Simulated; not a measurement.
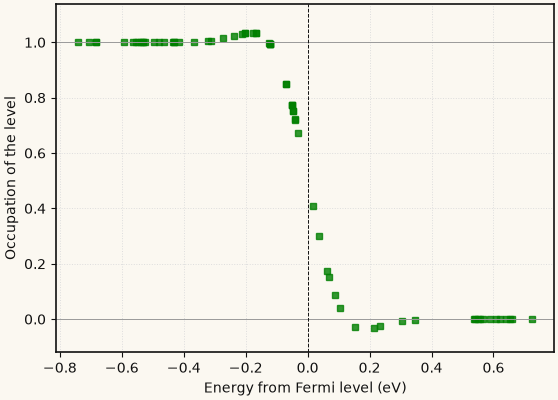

Occupations of the one-electron levels of the k mesh against their energy, from a run on Ti₃Sn, space group Fm-3m, 4 atoms in the cell, with the program.

**Which smearing scheme was used (Fermi-Dirac, Gaussian, Methfessel-Paxton or cold), and about what width?**

Methfessel-Paxton smearing with a width of 0.15 eV. The occupations overshoot on both sides, up to 1.035 below the Fermi level and down to −0.031 above it; for the first-order scheme these extremes (±0.035) lie 1.22 widths, here 0.18 eV, from the Fermi level.

The run behind this (4 atoms in its input) took 0.84 s of wall time on one thread of AMD EPYC 9R45 (Zen 5). The host was shared with other jobs. The program was a development build.
